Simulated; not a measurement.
# Ga on the Sn site in SnO₂: how the atoms around it move

Ga on the Sn site in SnO₂, a crystal with space group P4₂/mnm: charge state −1, in a supercell of 72 atoms. The atoms were relaxed with r²SCAN.

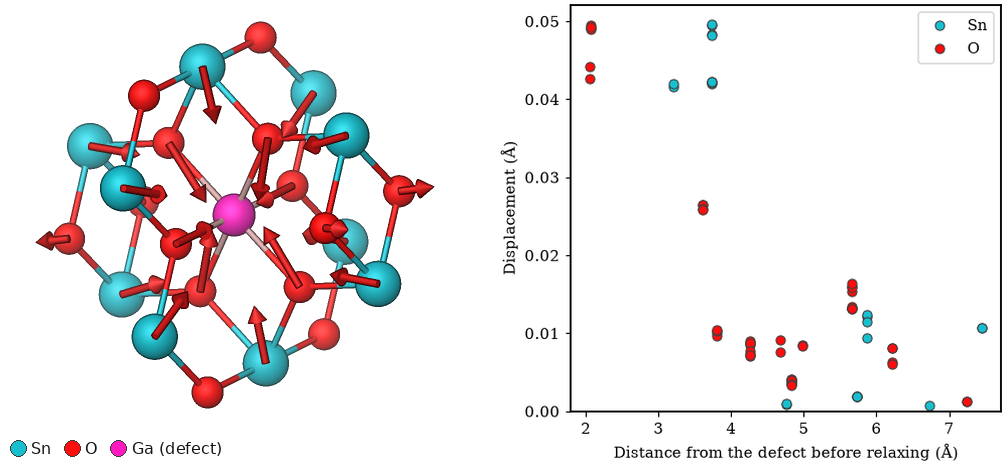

Left: the surroundings of the defect before relaxing, with arrows 30 times as long as the displacements. Right: how far each other atom moves.

The nearest neighbours of the Ga atom are six O. Their distance from it shrinks from 2.06 to 2.02 Å on average. The largest displacement of another atom is 0.05 Å; beyond 4.8 Å, half the shortest distance between a defect and its periodic image, no atom moves by more than 0.02 Å.

Run time: 72 s on 8 threads of Arm Neoverse V2, shared host (relaxation of atoms, r2SCAN, GaSn23O48, 72 atoms, charge -1, k-mesh 1×1×1, cutoff 500 eV).
